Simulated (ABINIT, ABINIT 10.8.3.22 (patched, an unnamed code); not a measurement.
# RbCaH3 (Pm-3m): G0W0 on several meshes in ABINIT

How does the mesh move the gap of RbCaH3 (Pm-3m)?

Method: LDA and many-body steps on it, plane waves, in ABINIT 10.8.3.22 (patched build).

## 1. The starting structure

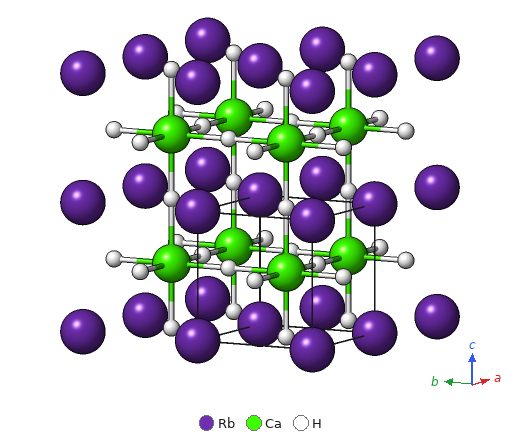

The cell as given, from a free direction (rubidium purple, calcium green, hydrogen white). 2×2×2 cells are drawn. Some periodic images of atoms are drawn too.

The cell and positions come from the Crystallography Open Database and are kept as given unless a step says otherwise.

## 2. Empty states on the mesh, 2×2×2 mesh, 179 bands

This step: ABINIT 10.8.3.22 (patched build); DFT, LDA, plane waves, norm-conserving pseudopotentials.

The sums over transitions need many empty states on a uniform mesh; this step solves for them.

Input file run.abi:

```
acell 3*1.0 Angstrom
rprim 
  4.547000000000 0.000000000000 0.000000000000
  0.000000000000 4.547000000000 0.000000000000
  0.000000000000 0.000000000000 4.547000000000
ntypat 3
znucl 37 20 1
natom 5
typat 1 2 3 3 3
xred 
  0.000000000000 0.000000000000 0.000000000000
  0.500000000000 0.500000000000 0.500000000000
  0.000000000000 0.500000000000 0.500000000000
  0.500000000000 0.000000000000 0.500000000000
  0.500000000000 0.500000000000 0.000000000000
pp_dirpath "pseudos"
pseudos "Rb.upf, Ca.upf, H.upf"
ecut 31
ngkpt 2 2 2
nshiftk 1
shiftk 0 0 0
kptopt 1
chksymbreak 0
iscf -2
irdden 1
istwfk *1
nband 179
nbdbuf 16
tolwfr 1e-09
nstep 60
prtvol 0
indata_prefix "in"
outdata_prefix "out"
tmpdata_prefix "tmp"
```

Run with:

```console
> abinit run.abi > log
```

Numbers of over 12 decimals in the logs are rounded to 6 here.

Log:

```text
.Version 10.8.3.22 of ABINIT. v10.8.2 released Aug 2026.

 Symmetries : space group Pm -3 m (#221); Bravais cP (primitive cubic)
[... echo of the input left out ...]
== DATASET  1 ==================================================================
-   mpi_nproc: 1, omp_nthreads: -1 (-1 if OMP is not activated)

--- !DatasetInfo
iteration_state: {dtset: 1, }
dimensions: {natom: 5, nkpt: 4, mband: 179, nsppol: 1, nspinor: 1, nspden: 1, mpw: 5248, }
cutoff_energies: {ecut:  31.0, pawecutdg:  -1.0, }
[...]
2.65098    2.65098    2.65129    2.65129    2.65129    2.67827    2.67827    2.67827
   2.73937    2.75375    2.75375    2.75376    2.77345    2.78338    2.78338    2.78351
   2.79191    2.79195    2.83092
 prteigrs : prtvol=0 or 1, do not print more k-points.

== END DATASET(S) ==============================================================
================================================================================

 -outvars: echo values of variables after computation  --------
            nband         179
             nkpt           4
          spgroup         221
 [... the other variables as echoed above ...]

 Calculation completed.
```

Wall time 1.9 min (1 MPI rank of Arm Neoverse V2, shared host); peak memory 0.14 GiB.

This step gave:

| Quantity | Value |
| --- | --- |
| gap | 2.932 eV |
| k of the valence top | 0.5, 0.5, 0 |
| k of the conduction bottom | 0.5, 0.5, 0 |
| least direct gap | 2.932 eV |
| k points computed | 4 |
| lowest point of the top converged band, above the valence top | 72.3230 eV |

On this mesh the gap is 2.932 eV.

The density comes from a self-consistent run that is not shown.

## 3. Screening, 2×2×2 mesh, 73 bands, screening to 114.3 eV

The RPA dielectric matrix is built and inverted for each q.

This step: RPA screening on LDA, plane waves, norm-conserving pseudopotentials.

Changes to run.abi since step 2:

```diff
@@ -23,10 +23,11 @@
 chksymbreak 0
-iscf -2
-irdden 1
 istwfk *1
-nband 179
-nbdbuf 16
-tolwfr 1e-09
-nstep 60
-prtvol 0
+occopt 1
+irdwfk 1
+optdriver 3
+nband 73
+ecuteps 4.2
+inclvkb 2
+awtr 1
+symchi 1
 indata_prefix "in"
```

Run with:

```console
> abinit run.abi > log
```

Log:

```text
.Version 10.8.3.22 of ABINIT. v10.8.2 released Aug 2026.

 Symmetries : space group Pm -3 m (#221); Bravais cP (primitive cubic)
[... echo of the input left out ...]
== DATASET  1 ==================================================================
-   mpi_nproc: 1, omp_nthreads: -1 (-1 if OMP is not activated)

--- !DatasetInfo
iteration_state: {dtset: 1, }
dimensions: {natom: 5, nkpt: 4, mband: 73, nsppol: 1, nspinor: 1, nspden: 1, mpw: 5248, }
cutoff_energies: {ecut:  31.0, pawecutdg:  -1.0, }
electrons: {nelect:   2.20000000E+01, charge:   0.00000000E+00, occopt:   1.00000000E+00, tsmear:   1.00000000E-02, }

 SCREENING: Calculation of the susceptibility and dielectric matrices

 Based on a program developped by R.W. Godby, V. Olevano, G. Onida, and L. Reining.
 Incorporated in ABINIT by V. Olevano, G.-M. Rignanese, and M. Torrent.
.Using double precision arithmetic ; gwpc =  8

[... cell and pseudopotentials left out ...]
--------------------------------------------------------------------------------

 ==== K-mesh for the wavefunctions ====
 Number of points in the irreducible wedge :     4
[... list of points left out ...]
 Together with 48 symmetry operations and time-reversal symmetry
 yields     8 points in the full Brillouin Zone.

 ==== Q-mesh for the screening function ====
 Number of points in the irreducible wedge :     4
[... list of points left out ...]
 Together with 48 symmetry operations and time-reversal symmetry
 yields     8 points in the full Brillouin Zone.

 setmesh: FFT mesh size selected  =    30x   30x   30
          total number of points  =        27000

 vcoul_init : cutoff-mode = AUXILIARY_FUNCTION
 q-points for optical limit:   1
     1)      0.000010    0.000020    0.000030

- screening: taking advantage of time-reversal symmetry
- Maximum band index for partially occupied states nbvw = 11
- Remaining bands to be divided among processors   nbcw = 62
- Number of bands treated by each node ~62

 Number of electrons calculated from density =   22.0000; Expected =   22.0000
 average of density, n =  0.034678
 r_s =    1.9023
 omega_plasma =   17.9631 [eV]

 calculating chi0 at frequencies [eV] :
  1    0.000000E+00    0.000000E+00
  2    0.000000E+00    1.796310E+01

--------------------------------------------------------------------------------
  q-point number  1        q = ( 0.000000, 0.000000, 0.000000) [r.l.u.]
--------------------------------------------------------------------------------
[... chi0 elements left out ...]
 For q-point:  0.000010 0.000020 0.000030
  dielectric constant =   3.8036
  dielectric constant without local fields =   4.2891

  Average fulfillment of the sum rule on Im[epsilon] for q-point    1 :     64.83  [%]
[... wings left out ...]
  q-point number  2        q = ( 0.500000, 0.000000, 0.000000) [r.l.u.]
--------------------------------------------------------------------------------
[... chi0 elements left out ...]
  Average fulfillment of the sum rule on Im[epsilon] for q-point    2 :     72.84  [%]

 [... 2 further q-points ...]
```

It took 11 s on 1 MPI rank; peak memory 0.24 GiB.

This step gave:

* ε∞ with local fields, on this mesh, along the program's q direction: 3.804
* the same without local fields: 4.289
* plasma frequency: 17.96 eV
* plane waves in the screening matrix: 251

Local fields lower ε∞ by 11 %. On a Γ-centred mesh this coarse the value itself is usually too large, while a short band sum pulls it down.

## 4. 2×2×2

The self-energy is evaluated for the states that the input lists, and the levels follow from it, in one-shot runs by the linearised quasiparticle equation.

This step: G0W0 on LDA, plane waves, norm-conserving pseudopotentials.

Changes to run.abi since step 3:

```diff
@@ -26,8 +26,17 @@
 irdwfk 1
-optdriver 3
+optdriver 4
 nband 73
+gwcalctyp 0
+ecutsigx 31
+symsigma 1
+nkptgw 2
+kptgw 
+  0.5000000000 0.5000000000 0.0000000000
+  0.0000000000 0.0000000000 0.0000000000
+bdgw 
+  10 14
+  10 14
 ecuteps 4.2
-inclvkb 2
-awtr 1
-symchi 1
+irdscr 1
+ppmodel 1
 indata_prefix "in"
```

Run with:

```console
> abinit run.abi > log
```

Log:

```text
.Version 10.8.3.22 of ABINIT. v10.8.2 released Aug 2026.

 Symmetries : space group Pm -3 m (#221); Bravais cP (primitive cubic)
[... echo of the input left out ...]
== DATASET  1 ==================================================================
-   mpi_nproc: 1, omp_nthreads: -1 (-1 if OMP is not activated)

--- !DatasetInfo
iteration_state: {dtset: 1, }
dimensions: {natom: 5, nkpt: 4, mband: 73, nsppol: 1, nspinor: 1, nspden: 1, mpw: 5248, }
cutoff_energies: {ecut:  31.0, pawecutdg:  -1.0, }
electrons: {nelect:   2.20000000E+01, charge:   0.00000000E+00, occopt:   1.00000000E+00, tsmear:   1.00000000E-02, }

 SIGMA: Calculation of the GW corrections

 Based on a program developped by R.W. Godby, V. Olevano, G. Onida, and L. Reining.
 Incorporated in ABINIT by V. Olevano, G.-M. Rignanese, and M. Torrent.
.Using double precision arithmetic ; gwpc =  8

[... cell and pseudopotentials left out ...]
--------------------------------------------------------------------------------

 ==== K-mesh for the wavefunctions ====
 Number of points in the irreducible wedge :     4
[... list of points left out ...]
 Together with 48 symmetry operations and time-reversal symmetry
 yields     8 points in the full Brillouin Zone.

 ==== Q-mesh for screening function ====
 Number of points in the irreducible wedge :     4
[... list of points left out ...]
 Together with 48 symmetry operations and time-reversal symmetry
 yields     8 points in the full Brillouin Zone.

 vcoul_init : cutoff-mode = AUXILIARY_FUNCTION
 q-points for optical limit:   1
     1)      0.000010    0.000020    0.000030
 setmesh: FFT mesh size selected  =    45x   45x   45
          total number of points  =        91125

 Number of electrons calculated from density =   22.0000; Expected =   22.0000
 average of density, n =  0.034678
 r_s =    1.9023
 omega_plasma =   17.9631 [eV]

 === KS Band Gaps ===
  >>>> For spin  1
   Minimum direct gap =   2.9320 [eV], located at k-point      :   0.5000  0.5000  0.0000
   Fundamental gap    =   2.9320 [eV], Top of valence bands at :   0.5000  0.5000  0.0000
                                       Bottom of conduction at :   0.5000  0.5000  0.0000
 SIGMA fundamental parameters:
 PLASMON POLE MODEL  1
 number of plane-waves for SigmaX                 5185
 number of plane-waves for SigmaC and W            251
 number of plane-waves for wavefunctions          5185
 number of bands                                    73
 number of independent spin polarizations            1
 number of spinorial components                      1
 number of k-points in IBZ                           4
 number of q-points in IBZ                           4
 number of symmetry operations                      48
 number of k-points in BZ                            8
 number of q-points in BZ                            8
 number of frequencies for dSigma/dE                 9
 frequency step for dSigma/dE [eV]                0.25
 number of omega for Sigma on real axis              0
 max omega for Sigma on real axis  [eV]           0.00
 zcut for avoiding poles [eV]                     0.10

 EPSILON^-1 parameters (SCR file):
 dimension of the eps^-1 matrix on file            251
 dimension of the eps^-1 matrix used               251
 number of plane-waves for wavefunctions          5185
 number of bands                                    73
 number of q-points in IBZ                           4
 number of frequencies                               2
 number of real frequencies                          1
 number of imag frequencies                          1

 matrix elements of self-energy operator (all in [eV])

 Perturbative Calculation

--- !SelfEnergy_ee
iteration_state: {dtset: 1, }
kpoint     : [   0.500,    0.500,    0.000, ]
spin       : 1
KS_gap     :    2.932
QP_gap     :    5.383
Delta_QP_KS:    2.451
data: !SigmaeeData |
     Band     E0 <VxcDFT>   SigX SigC(E0)      Z dSigC/dE  Sig(E)    E-E0       E
       10  -0.178 -10.559 -14.030   2.094   0.778  -0.285 -11.630  -1.071  -1.249
       11  -0.178 -10.559 -14.030   2.094   0.778  -0.285 -11.630  -1.071  -1.249
       12   2.754  -8.603  -3.729  -3.195   0.822  -0.217  -7.223   1.380   4.134
       13   4.654 -11.039  -4.859  -3.623   0.803  -0.246  -8.987   2.051   6.706
       14   4.654 -11.039  -4.859  -3.623   0.803  -0.246  -8.987   2.051   6.706

--- !SelfEnergy_ee
iteration_state: {dtset: 1, }
kpoint     : [   0.000,    0.000,    0.000, ]
spin       : 1
KS_gap     :    6.262
QP_gap     :    9.605
Delta_QP_KS:    3.343
data: !SigmaeeData |
     Band     E0 <VxcDFT>   SigX SigC(E0)      Z dSigC/dE  Sig(E)    E-E0       E
       10  -0.543 -10.628 -13.684   1.987   0.775  -0.290 -11.456  -0.829  -1.372
       11  -0.543 -10.628 -13.684   1.987   0.775  -0.290 -11.456  -0.829  -1.372
       12   5.719 -13.158  -5.920  -4.019   0.781  -0.280 -10.644   2.514   8.233
       13   5.719 -13.158  -5.920  -4.019   0.781  -0.280 -10.644   2.514   8.233
       14   5.719 -13.158  -5.920  -4.019   0.781  -0.280 -10.644   2.514   8.233

== END DATASET(S) ==============================================================
================================================================================

 -outvars: echo values of variables after computation  --------
           etotal      0.0000000000E+00
            nband          73
             nkpt           4
          spgroup         221
 [... the other variables as echoed above ...]

 Calculation completed.
```

It took 12 s on 1 MPI rank; peak memory 0.25 GiB.

This step gave:

| Item | Value |
| --- | --- |
| G0W0 gap on the points computed | 5.383 eV |
| starting gap on the mesh | 2.932 eV |
| k of the valence top | 0.5, 0.5, 0 |
| k of the conduction bottom | 0.5, 0.5, 0 |
| Z at the valence top | 0.778 |
| Z at the conduction bottom | 0.822 |
| least direct G0W0 gap on the computed points | 5.383 eV |

The gap on the mesh goes from 2.93 eV to 5.38 eV, a correction of +2.45 eV.

## 5. Empty states on the mesh, 4×4×4 mesh, 79 bands

This step: DFT, LDA, plane waves, norm-conserving pseudopotentials.

Changes to run.abi since step 4:

```diff
@@ -18,3 +18,3 @@
 ecut 31
-ngkpt 2 2 2
+ngkpt 4 4 4
 nshiftk 1
@@ -23,20 +23,10 @@
 chksymbreak 0
+iscf -2
+irdden 1
 istwfk *1
-occopt 1
-irdwfk 1
-optdriver 4
-nband 73
-gwcalctyp 0
-ecutsigx 31
-symsigma 1
-nkptgw 2
-kptgw 
-  0.5000000000 0.5000000000 0.0000000000
-  0.0000000000 0.0000000000 0.0000000000
-bdgw 
-  10 14
-  10 14
-ecuteps 4.2
-irdscr 1
-ppmodel 1
+nband 79
+nbdbuf 6
+tolwfr 1e-09
+nstep 60
+prtvol 0
 indata_prefix "in"
```

Run with:

```console
> abinit run.abi > log
```

Log:

```text
.Version 10.8.3.22 of ABINIT. v10.8.2 released Aug 2026.

 Symmetries : space group Pm -3 m (#221); Bravais cP (primitive cubic)
[... echo of the input left out ...]
== DATASET  1 ==================================================================
-   mpi_nproc: 1, omp_nthreads: -1 (-1 if OMP is not activated)

--- !DatasetInfo
iteration_state: {dtset: 1, }
dimensions: {natom: 5, nkpt: 10, mband: 79, nsppol: 1, nspinor: 1, nspden: 1, mpw: 5248, }
cutoff_energies: {ecut:  31.0, pawecutdg:  -1.0, }
[...]
1.14571    1.17599    1.17599    1.21184    1.21184    1.21184    1.22343    1.22343
   1.22343    1.25332    1.26147    1.37865    1.37865    1.37865    1.38317    1.38317
   1.38317    1.43684    1.43701    1.45277    1.45279    1.45351    1.45661
 prteigrs : prtvol=0 or 1, do not print more k-points.

== END DATASET(S) ==============================================================
================================================================================

 -outvars: echo values of variables after computation  --------
            nband          79
             nkpt          10
          spgroup         221
 [... the other variables as echoed above ...]

 Calculation completed.
```

It took 84 s on 1 MPI rank; peak memory 0.13 GiB.

This step gave:

- gap: 2.932 eV
- k of the valence top: 0.5, 0.5, 0
- k of the conduction bottom: 0.5, 0.5, 0
- least direct gap: 2.932 eV
- k points computed: 10
- lowest point of the top converged band, above the valence top: 37.81 eV

On this mesh the gap is 2.932 eV.

## 6. Screening, 4×4×4 mesh, 73 bands, screening to 114.3 eV

This step: RPA screening on LDA, plane waves, norm-conserving pseudopotentials.

Changes to run.abi since step 5:

```diff
@@ -23,10 +23,11 @@
 chksymbreak 0
-iscf -2
-irdden 1
 istwfk *1
-nband 79
-nbdbuf 6
-tolwfr 1e-09
-nstep 60
-prtvol 0
+occopt 1
+irdwfk 1
+optdriver 3
+nband 73
+ecuteps 4.2
+inclvkb 2
+awtr 1
+symchi 1
 indata_prefix "in"
```

Run with:

```console
> abinit run.abi > log
```

Log:

```text
.Version 10.8.3.22 of ABINIT. v10.8.2 released Aug 2026.

 Symmetries : space group Pm -3 m (#221); Bravais cP (primitive cubic)
[... echo of the input left out ...]
== DATASET  1 ==================================================================
-   mpi_nproc: 1, omp_nthreads: -1 (-1 if OMP is not activated)

--- !DatasetInfo
iteration_state: {dtset: 1, }
dimensions: {natom: 5, nkpt: 10, mband: 73, nsppol: 1, nspinor: 1, nspden: 1, mpw: 5248, }
cutoff_energies: {ecut:  31.0, pawecutdg:  -1.0, }
electrons: {nelect:   2.20000000E+01, charge:   0.00000000E+00, occopt:   1.00000000E+00, tsmear:   1.00000000E-02, }

 SCREENING: Calculation of the susceptibility and dielectric matrices

 Based on a program developped by R.W. Godby, V. Olevano, G. Onida, and L. Reining.
 Incorporated in ABINIT by V. Olevano, G.-M. Rignanese, and M. Torrent.
.Using double precision arithmetic ; gwpc =  8

[... cell and pseudopotentials left out ...]
--------------------------------------------------------------------------------

 ==== K-mesh for the wavefunctions ====
 Number of points in the irreducible wedge :    10
[... list of points left out ...]
 Together with 48 symmetry operations and time-reversal symmetry
 yields    64 points in the full Brillouin Zone.

 ==== Q-mesh for the screening function ====
 Number of points in the irreducible wedge :    10
[... list of points left out ...]
 Together with 48 symmetry operations and time-reversal symmetry
 yields    64 points in the full Brillouin Zone.

 setmesh: FFT mesh size selected  =    30x   30x   30
          total number of points  =        27000

 vcoul_init : cutoff-mode = AUXILIARY_FUNCTION
 q-points for optical limit:   1
     1)      0.000010    0.000020    0.000030

- screening: taking advantage of time-reversal symmetry
- Maximum band index for partially occupied states nbvw = 11
- Remaining bands to be divided among processors   nbcw = 62
- Number of bands treated by each node ~62

 Number of electrons calculated from density =   22.0000; Expected =   22.0000
 average of density, n =  0.034678
 r_s =    1.9023
 omega_plasma =   17.9631 [eV]

 calculating chi0 at frequencies [eV] :
  1    0.000000E+00    0.000000E+00
  2    0.000000E+00    1.796310E+01

--------------------------------------------------------------------------------
  q-point number  1        q = ( 0.000000, 0.000000, 0.000000) [r.l.u.]
--------------------------------------------------------------------------------
[... chi0 elements left out ...]
 For q-point:  0.000010 0.000020 0.000030
  dielectric constant =   3.1199
  dielectric constant without local fields =   3.5311

  Average fulfillment of the sum rule on Im[epsilon] for q-point    1 :     64.57  [%]
[... wings left out ...]
  q-point number  2        q = ( 0.250000, 0.000000, 0.000000) [r.l.u.]
--------------------------------------------------------------------------------
[... chi0 elements left out ...]
  Average fulfillment of the sum rule on Im[epsilon] for q-point    2 :     77.90  [%]

 [... 8 further q-points ...]
```

Run time: 79 s. Hardware: 1 MPI rank; peak memory 0.47 GiB.

Numbers from this step:

```
ε∞ with local fields, on this mesh, along the program's q direction : 3.120
the same without local fields                                       : 3.531
plasma frequency                                                    : 17.96 eV
plane waves in the screening matrix                                 : 251
```

(Continued in part 2 of 2.)

[Paths, hosts, dates, memory and timing lines, banners, echoed tables and standing remarks are left out of the program output.]

[Logs are printed without paths, hosts, clocks, repeated set-up lines and the standing remarks that a program may print on its own settings, such as how far it seeks lower states.]

[Runs of the session that timed out or met a known fault of the program may be left out.]

[Hosts, paths, dates, database ids (printed as entryN), source tags and the programs' standing remarks are cut or masked in the printed files.]

[G0W0 gaps are taken among the corrected bands and points alone; a level outside them can change the order at an edge.]

[Where the unnamed code stands beside ABINIT at settings called matched, ABINIT's density can come from a denser mesh and the files from another edition; pairs whose starting gaps differed by over 0.03 eV were left out, so agreement reads better than it is.]
